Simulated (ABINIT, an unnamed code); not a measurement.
## BaO (Fm-3m): zone-centre phonons

Wanted: the vibrations of BaO (Fm-3m) at Γ, by two programs.

Main program and level: ABINIT 10.8.3; DFT LDA, scalar-relativistic, plane waves, PseudoDojo norm-conserving pseudopotentials.

The database entry behind the starting cell differs from later determinations by our own check (0.1 to 0.3 % short, probably kX units), so it need not match the best structure at ambient conditions.

### Step 1. Starting point

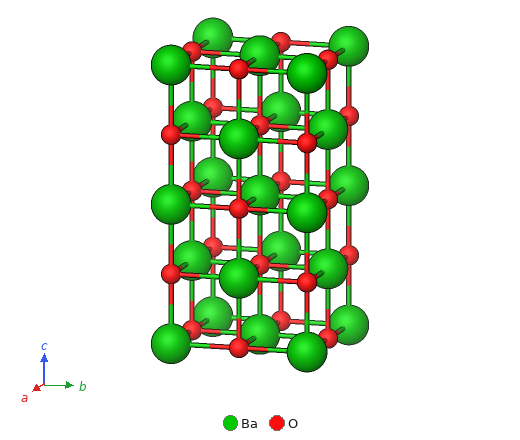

Start, viewed slightly off an axis; barium green, oxygen red. 1×1×2 cells are drawn. This picture shows the conventional cell, with its axes. Some periodic images of atoms are drawn too.

### Step 2. Relaxation

The harmonic expansion needs vanishing forces, and a free crystal bears no stress, so cell and atoms are brought to rest. Stress is more sensitive to the basis than forces are: the last 3 Ha under the cutoff are smoothed with ecutsm, and the cutoff is raised above that of the later runs.

The starting cell comes from a relaxation made beforehand in the unnamed code (LDA, PseudoDojo NC).

relax.abi

```
# relaxation
ionmov 2
optcell 2
dilatmx 1.08
ntime 40
tolmxf 1.0d-05
tolvrs 1.0d-14
prtwf 0
prtden 0
chksymtnons 0

# basis, mesh and filling
ecut 44.0
ecutsm 3.0
ngkpt 8 8 8
nshiftk 1
shiftk 0.0 0.0 0.0
istwfk *1
occopt 1
nband 8
nstep 100
diemac 9.0
prtebands 0
prtgsr 0
useylm 1

# cell and atoms
acell 3*1.0 Angstrom
rprim 
    0.0 2.714600834 2.714600834
    2.714600834 0.0 2.714600834
    2.714600834 2.714600834 0.0
ntypat 2
znucl 56 8
natom 2
typat 1 2
xred 
    0.0 0.0 0.0
    0.5 0.5 0.5
pp_dirpath "./pseudo"
pseudos "Ba.upf, O.upf"
```

The run is started by

```bash
OMP_NUM_THREADS=1 mpirun -n 2 abinit relax.abi > relax.log
```

Numbers of over 12 decimals in the logs are rounded to 6 here.

relax.abo, the main output file:

```text
[banners, grids, parts of the stress and lines that vanish by symmetry left out]
- input  file    -> relax.abi
- output file    -> relax.abo
- root for input  files -> relaxi
[...]
Symmetries : space group Fm -3 m (#225); Bravais cF (face-center cubic)
[...]
mpw =        4766          nfft =      110592          nkpt =          29
[...]
== DATASET  1 ==================================================================
[...]
cutoff_energies: {ecut:  44.0, pawecutdg:  -1.0, }
[...]
ETOT  1  -44.609550926435    -4.461E+01 1.823E-01 7.177E+02
 ETOT  2  -44.704814195659    -9.526E-02 2.957E-03 5.148E+02
 ETOT  3  -44.756219761072    -5.141E-02 2.467E-03 2.498E+02
 ETOT  4  -44.778132089038    -2.191E-02 7.076E-04 7.292E+01
 ETOT  5  -44.787580533842    -9.448E-03 1.450E-04 4.005E-01
[...]
At SCF step   19       vres2   =  1.20E-15 < tolvrs=  1.00E-14 =>converged.
[...]
sigma(1 1)= -3.78009443E-05  sigma(3 2)=  0.00000000E+00
  sigma(2 2)= -3.78009443E-05  sigma(3 1)=  0.00000000E+00
  sigma(3 3)= -3.78009443E-05  sigma(2 1)=  0.00000000E+00
[...]
convergence: {deltae: -1.066E-13, res2:  1.198E-15, residm:  3.954E-16, diffor: null, }
etotal    :  -4.47876373E+01
[...]
ETOT  1  -44.787335700773    -4.479E+01 2.298E-07 2.558E+00
[...]
At SCF step   13       vres2   =  7.90E-15 < tolvrs=  1.00E-14 =>converged.
[...]
sigma(1 1)= -2.74496567E-05  sigma(3 2)=  0.00000000E+00
  sigma(2 2)= -2.74496567E-05  sigma(3 1)=  0.00000000E+00
  sigma(3 3)= -2.74496567E-05  sigma(2 1)=  0.00000000E+00
[...]
convergence: {deltae:  4.974E-14, res2:  7.898E-15, residm:  3.897E-17, diffor: null, }
etotal    :  -4.47876673E+01
[...]
ETOT  1  -44.785221838065    -4.479E+01 1.927E-06 1.895E+01
[...]
At SCF step   13       vres2   =  7.51E-15 < tolvrs=  1.00E-14 =>converged.
[...]
sigma(1 1)= -4.95972124E-07  sigma(3 2)=  0.00000000E+00
  sigma(2 2)= -4.95972124E-07  sigma(3 1)=  0.00000000E+00
  sigma(3 3)= -4.95972124E-07  sigma(2 1)=  0.00000000E+00
[...]
convergence: {deltae: -1.194E-12, res2:  7.515E-15, residm:  4.538E-16, diffor: null, }
etotal    :  -4.47877016E+01
[...]
ETOT  1  -44.787700826733    -4.479E+01 8.486E-10 6.255E-03
[...]
ETOT 10  -44.787701642186     6.963E-13 8.954E-17 3.236E-14
 ETOT 11  -44.787701642186    -1.776E-13 1.130E-17 2.377E-17
 At SCF step   11       vres2   =  2.38E-17 < tolvrs=  1.00E-14 =>converged.
[...]
sigma(1 1)= -6.76019192E-09  sigma(3 2)=  0.00000000E+00
  sigma(2 2)= -6.76019192E-09  sigma(3 1)=  0.00000000E+00
  sigma(3 3)= -6.76019192E-09  sigma(2 1)=  0.00000000E+00
[...]
convergence: {deltae: -1.776E-13, res2:  2.377E-17, residm:  1.130E-17, diffor: null, }
etotal    :  -4.47877016E+01
[...]
At Broyd/MD step   4, gradients are converged :
[...]
sigma(1 1)= -6.76019192E-09  sigma(3 2)=  0.00000000E+00
  sigma(2 2)= -6.76019192E-09  sigma(3 1)=  0.00000000E+00
  sigma(3 3)= -6.76019192E-09  sigma(2 1)=  0.00000000E+00
[...]
- sigma(1 1)= -1.98891713E-04  sigma(3 2)=  0.00000000E+00
- sigma(2 2)= -1.98891713E-04  sigma(3 1)=  0.00000000E+00
- sigma(3 3)= -1.98891713E-04  sigma(2 1)=  0.00000000E+00
[...]
fcart     -0.0000000000E+00 -0.0000000000E+00 -0.0000000000E+00
           strten     -6.7601919210E-09 -6.7601919227E-09 -6.7601919219E-09
================================================================================

[key lines of the parts left out:]
pressure_GPa:   1.9889E-04
Total energy (etotal) [Ha]= -4.47877016421863E+01
```

Wall time 1.9 min (2 MPI ranks of Intel Xeon at 2.70GHz, shared host).

The steps of the relaxation:

```tsv
step	energy less that of the first step (eV)	largest force (eV/Å)	volume (Å³)
1	0.0000	0.0000	40.01
2	-0.0008	0.0000	40.14
3	-0.0018	0.0000	40.51
4	-0.0018	0.0000	40.52
```

```tsv
conventional cell, symmetrised	before	after	change
a (Å)	5.429	5.452	+0.4 %
b (Å)	5.429	5.452	+0.4 %
c (Å)	5.429	5.452	+0.4 %
volume (Å³/atom)	20.00	20.26	+1.3 %
```

The relaxed structure:

```xyz
2
Lattice="0.0000 2.7261 2.7261 2.7261 0.0000 2.7261 2.7261 2.7261 0.0000" Properties=species:S:1:pos:R:3 pbc="T T T"
Ba    0.0000    0.0000    0.0000
O     2.7261    2.7261    2.7261
```

This step gave:

```yaml
volume_per_atom: 20.26 Å³
pressure: 1.99e-4 GPa
```

The volume changes by +1.3 % from the cell with which this run began.

### Step 3. Ground state

First-order wavefunctions inherit every error of the ground state, hence the very tight tolvrs. The mesh is shifted off Γ, since shifted meshes converge sums over the zone faster.

gs.abi

```
# ground state
tolvrs 1.0d-16
prtden 1
prtwf 1

# basis, mesh and filling
ecut 36.0
ngkpt 6 6 6
nshiftk 4
shiftk 
    0.5 0.5 0.5
    0.5 0.0 0.0
    0.0 0.5 0.0
    0.0 0.0 0.5
istwfk *1
occopt 1
nband 8
nstep 100
diemac 9.0
prtebands 0
prtgsr 0
useylm 1

# cell and atoms
acell 3*1.0 Angstrom
rprim 
    0.0 2.726098674 2.726098674
    2.726098674 0.0 2.726098674
    2.726098674 2.726098674 0.0
ntypat 2
znucl 56 8
natom 2
typat 1 2
xred 
    0.0 0.0 0.0
    0.5 0.5 0.5
pp_dirpath "./pseudo"
pseudos "Ba.upf, O.upf"
```

The run is started by

```bash
OMP_NUM_THREADS=1 mpirun -n 2 abinit gs.abi > gs.log
```

gs.abo, the main output file:

```text
[banners, grids, parts of the stress and lines that vanish by symmetry left out]
- input  file    -> gs.abi
- output file    -> gs.abo
- root for input  files -> gsi
[...]
Symmetries : space group Fm -3 m (#225); Bravais cF (face-center cubic)
[...]
mpw =        2832          nfft =       64000          nkpt =          28
[...]
== DATASET  1 ==================================================================
[...]
cutoff_energies: {ecut:  36.0, pawecutdg:  -1.0, }
[...]
ETOT  1  -44.623569978384    -4.462E+01 1.302E-01 3.960E+02
 ETOT  2  -44.703410850539    -7.984E-02 1.878E-02 2.809E+02
 ETOT  3  -44.754200502943    -5.079E-02 4.677E-03 1.507E+02
 ETOT  4  -44.777166919713    -2.297E-02 7.035E-04 4.507E+01
 ETOT  5  -44.787255486029    -1.009E-02 1.550E-04 3.801E-01
[...]
ETOT 20  -44.787349586811     7.816E-14 5.044E-18 4.104E-15
 ETOT 21  -44.787349586811    -7.105E-15 1.106E-19 1.142E-17
 At SCF step   21       vres2   =  1.14E-17 < tolvrs=  1.00E-16 =>converged.
[...]
sigma(1 1)=  1.58971607E-05  sigma(3 2)=  0.00000000E+00
  sigma(2 2)=  1.58971607E-05  sigma(3 1)=  0.00000000E+00
  sigma(3 3)=  1.58971607E-05  sigma(2 1)=  0.00000000E+00
[...]
convergence: {deltae: -7.105E-15, res2:  1.142E-17, residm:  1.106E-19, diffor: null, }
etotal    :  -4.47873496E+01
[...]
sigma(1 1)=  1.58971607E-05  sigma(3 2)=  0.00000000E+00
  sigma(2 2)=  1.58971607E-05  sigma(3 1)=  0.00000000E+00
  sigma(3 3)=  1.58971607E-05  sigma(2 1)=  0.00000000E+00
[...]
- sigma(1 1)=  4.67710615E-01  sigma(3 2)=  0.00000000E+00
- sigma(2 2)=  4.67710615E-01  sigma(3 1)=  0.00000000E+00
- sigma(3 3)=  4.67710615E-01  sigma(2 1)=  0.00000000E+00
[...]
fcart     -0.0000000000E+00 -0.0000000000E+00 -0.0000000000E+00
           strten      1.5897160673E-05  1.5897160673E-05  1.5897160673E-05
================================================================================

[key lines of the parts left out:]
pressure_GPa:  -4.6771E-01
```

It took 26 s on 2 MPI ranks; 51 s of CPU time.

Read from the output:

- pressure: -0.4677 GPa

The cell stands at -0.47 GPa: the relaxation ran with a smoothed and higher cutoff and on another k mesh.

### Step 4. The gap at rest

Empty bands on the ground state's density check that the gap assumed so far is there in this cell.

gap.abi

```
# empty bands on the ground state's density
iscf -2
getden_filepath "gso_DEN"
tolwfr 1.0d-12
nbdbuf 2
prtwf 0

# basis, mesh and filling
ecut 36.0
ngkpt 8 8 8
nshiftk 1
shiftk 0.0 0.0 0.0
istwfk *1
occopt 1
nband 12
nstep 100
diemac 9.0
prtebands 0
prtgsr 0
useylm 1

# cell and atoms
acell 3*1.0 Angstrom
rprim 
    0.0 2.726098674 2.726098674
    2.726098674 0.0 2.726098674
    2.726098674 2.726098674 0.0
ntypat 2
znucl 56 8
natom 2
typat 1 2
xred 
    0.0 0.0 0.0
    0.5 0.5 0.5
pp_dirpath "./pseudo"
pseudos "Ba.upf, O.upf"
```

The run is started by

```bash
OMP_NUM_THREADS=1 mpirun -n 2 abinit gap.abi > gap.log
```

gap.abo, the main output file:

```text
[banners, grids, parts of the stress and lines that vanish by symmetry left out]
- input  file    -> gap.abi
- output file    -> gap.abo
- root for input  files -> gapi
[...]
Symmetries : space group Fm -3 m (#225); Bravais cF (face-center cubic)
[...]
mpw =        2840          nfft =       64000          nkpt =          29
[...]
== DATASET  1 ==================================================================
[...]
cutoff_energies: {ecut:  36.0, pawecutdg:  -1.0, }
[...]
-outvars: echo values of variables after computation
            acell      1.8897261259E+00  1.8897261259E+00  1.8897261259E+00 Bohr
================================================================================
```

The job ended after 12 s (2 MPI ranks; 23 s of CPU time).

Numbers from this step:

| Item | Value |
| --- | --- |
| gap on the k-mesh | 1.699 eV |

In this cell the gap on the mesh is 1.7 eV, direct, so fixed occupations hold.

### Step 5. Zone-centre response

The derivative of the wavefunctions by k comes first, since the response to a field is built on it; then the field and the displacements that symmetry doesn't supply are solved at q = 0.

It reads the wavefunctions written in step 3.

dfpt_gamma.abi

```
ndtset 2

# common to the responses
getwfk_filepath "gso_WFK"
kptopt 2
nqpt 1
qpt 0.0 0.0 0.0
asr 0
chneut 0

# d/dk
rfelfd1 2
rfdir1 1 1 1
iscf1 -3
tolwfr1 1.0d-20

# displacements, field
rfphon2 1
rfatpol2 1 2
rfdir2 1 1 1
rfelfd2 3
getddk2 1
tolvrs2 1.0d-10
prtwf2 0

# basis, mesh and filling
ecut 36.0
ngkpt 6 6 6
nshiftk 4
shiftk 
    0.5 0.5 0.5
    0.5 0.0 0.0
    0.0 0.5 0.0
    0.0 0.0 0.5
istwfk *1
occopt 1
nband 8
nstep 100
diemac 9.0
prtebands 0
prtgsr 0
useylm 1

# cell and atoms
acell 3*1.0 Angstrom
rprim 
    0.0 2.726098674 2.726098674
    2.726098674 0.0 2.726098674
    2.726098674 2.726098674 0.0
ntypat 2
znucl 56 8
natom 2
typat 1 2
xred 
    0.0 0.0 0.0
    0.5 0.5 0.5
pp_dirpath "./pseudo"
pseudos "Ba.upf, O.upf"
```

The run is started by

```bash
OMP_NUM_THREADS=1 mpirun -n 2 abinit dfpt_gamma.abi > dfpt_gamma.log
```

dfpt_gamma.abo, the main output file:

```text
[banners, grids, parts of the stress and lines that vanish by symmetry left out]
- input  file    -> dfpt_gamma.abi
- output file    -> dfpt_gamma.abo
- root for input  files -> dfpt_gammai
[...]
DATASET    1 : space group Fm -3 m (#225); Bravais cF (face-center cubic)
[...]
nfft =       64000          nkpt =         432
[...]
DATASET    2 : space group Fm -3 m (#225); Bravais cF (face-center cubic)
[...]
nfft =       64000          nkpt =         432
[...]
== DATASET  1 ==================================================================
[...]
cutoff_energies: {ecut:  36.0, pawecutdg:  -1.0, }
[...]
-  8.00000   6.00000  201201                  znucl, zion, pspdat
[...]
Perturbation : derivative vs k along direction   1
[...]
-ETOT  1  -19.239242550582     -1.924E+01 4.601E-01 0.000E+00
 ETOT  2  -19.307513410684     -6.827E-02 1.881E-02 0.000E+00
 ETOT  3  -19.309633945570     -2.121E-03 5.338E-04 0.000E+00
 ETOT  4  -19.309756116596     -1.222E-04 1.317E-04 0.000E+00
 ETOT  5  -19.309765591893     -9.475E-06 4.263E-06 0.000E+00
[...]
At SCF step   22   max residual=  9.99E-21 < tolwfr=  1.00E-20 =>converged.
[...]
Perturbation : derivative vs k along direction   2
[...]
-ETOT  1  -19.239242550312     -1.924E+01 4.601E-01 0.000E+00
[...]
At SCF step   22   max residual=  9.99E-21 < tolwfr=  1.00E-20 =>converged.
[...]
Perturbation : derivative vs k along direction   3
[...]
-ETOT  1  -19.239242550041     -1.924E+01 4.601E-01 0.000E+00
[...]
At SCF step   22   max residual=  9.99E-21 < tolwfr=  1.00E-20 =>converged.
[...]
1        1       1.3893754316   -0.0000000000
     1        2       0.6946877158    0.0000000000
     1        3       0.6946877158   -0.0000000000
     2        1       0.6946877158    0.0000000000
     2        2       1.3893754316    0.0000000000
     2        3       0.6946877158    0.0000000000
     3        1       0.6946877158   -0.0000000000
     3        2       0.6946877158    0.0000000000
     3        3       1.3893754316   -0.0000000000
[...]
== DATASET  2 ==================================================================
[...]
cutoff_energies: {ecut:  36.0, pawecutdg:  -1.0, }
[...]
Perturbation : displacement of atom   1   along direction   1
[...]
-ETOT  1  0.933876     -6.560E+02 2.899E+00 9.787E+01
[...]
At SCF step   12       vres2   =  2.98E-12 < tolvrs=  1.00E-10 =>converged.
[...]
Perturbation : displacement of atom   2   along direction   1
[...]
-ETOT  1   4.198931     -3.136E+03 1.878E+00 3.815E+03
[...]
At SCF step   13       vres2   =  8.95E-12 < tolvrs=  1.00E-10 =>converged.
[...]
Perturbation : homogeneous electric field along direction   1
[...]
-ETOT  1  -75.355037586825     -7.536E+01 3.465E+00 1.467E+04
[...]
ETOT 12  -80.697966539253     -3.070E-10 3.894E-10 1.321E-10
 ETOT 13  -80.697966539298     -4.468E-11 6.021E-11 1.864E-11
 At SCF step   13       vres2   =  1.86E-11 < tolvrs=  1.00E-10 =>converged.
[...]
Dielectric tensor, in cartesian coordinates,
[...]
1    4   1    4         4.3241530120        -0.0000000000
   1    4   2    4         0.0000000000        -0.0000000000
   1    4   3    4         0.0000000000        -0.0000000000
   2    4   1    4         0.0000000000        -0.0000000000
   2    4   2    4         4.3241530120        -0.0000000000
   2    4   3    4         0.0000000000        -0.0000000000
   3    4   1    4         0.0000000000        -0.0000000000
   3    4   2    4         0.0000000000        -0.0000000000
   3    4   3    4         4.3241530120        -0.0000000000
  Effective charges, in cartesian coordinates,
[...]
1    1   1    4         2.7960993413         0.0000000000
   2    1   1    4        -0.0000000000         0.0000000000
   3    1   1    4         0.0000000000         0.0000000000
   1    2   1    4        -2.7952817757         0.0000000000
   2    2   1    4         0.0000000000         0.0000000000
[...]
Effective charges, in cartesian coordinates,
[...]
2    4   1    2         0.0000000000         0.0000000000
   3    4   1    2        -0.0000000000         0.0000000000
   1    4   2    2         0.0000000000         0.0000000000
   2    4   2    2        -2.7952816540         0.0000000000
   3    4   2    2         0.0000000000         0.0000000000
   1    4   3    2        -0.0000000000         0.0000000000
   2    4   3    2         0.0000000000         0.0000000000
   3    4   3    2        -2.7952816540         0.0000000000
  Phonon wavevector (reduced coordinates) :  0.00000  0.00000  0.00000
 Phonon energies in Hartree :
[...]
Phonon frequencies in cm-1    :
-  1.940575E+00  1.940575E+00  1.940575E+00  9.824602E+01  9.824602E+01
-  9.824602E+01
  Phonon at Gamma, with non-analyticity in the
[...]
Phonon energies in Hartree :
[...]
Phonon frequencies in cm-1    :
-  1.940575E+00  1.940575E+00  1.944155E+00  9.824602E+01  9.824602E+01
-  4.034807E+02
  Phonon at Gamma, with non-analyticity in the
[...]
Phonon energies in Hartree :
[...]
Phonon frequencies in cm-1    :
-  1.940575E+00  1.940575E+00  1.944155E+00  9.824602E+01  9.824602E+01
-  4.034807E+02
  Phonon at Gamma, with non-analyticity in the
[...]
Phonon energies in Hartree :
[...]
Phonon frequencies in cm-1    :
-  1.940575E+00  1.940575E+00  1.944155E+00  9.824602E+01  9.824602E+01
-  4.034807E+02
[...]
fcart2     0.0000000000E+00  0.0000000000E+00  0.0000000000E+00
           strten2     0.0000000000E+00  0.0000000000E+00  0.0000000000E+00
================================================================================
```

Wall time 19 min (2 MPI ranks).

Numbers from this step:

| Property | Result |
| --- | --- |
| miss of the charge sum rule | 8.18e-4 e |
| largest acoustic frequency at the zone centre before the sum rule | 1.94 cm⁻¹ |
| highest optical zone-centre mode (no LO-TO term) | 98.25 cm⁻¹ |
| lowest optical zone-centre mode | 98.25 cm⁻¹ |
| mean high-frequency dielectric constant | 4.324 |
| largest Born charge in size (third of the trace) | 2.796 e |

Born charge (rows field, columns displacement), before the sum rule (e), principal values of the symmetric part by kind of site:

```tsv
atom	atoms with these values	low	middle	high	mean
Ba1	1	2.80	2.80	2.80	2.80
O2	1	-2.80	-2.80	-2.80	-2.80
```

In full for Ba1:

```
2.80 0.00 0.00
0.00 2.80 0.00
0.00 0.00 2.80
```

High-frequency dielectric tensor:

```
4.32 0.00 0.00
0.00 4.32 0.00
0.00 0.00 4.32
```

The acoustic modes at Γ come out as far as 1.9 cm⁻¹ from zero, where they should vanish, a small numerical error; the Born charges miss their sum rule by 8.2e-4 e, which is good.

[end of part 1 of 2]

[Host names and launcher messages were left out of these logs when they were recorded.]

[Logs are printed without paths, hosts, clocks, repeated set-up lines and the standing remarks that a program may print on its own settings, such as how far it seeks lower states.]

[Hosts, paths, dates, database ids (printed as entryN), source tags and the programs' standing remarks are cut or masked in the printed files.]
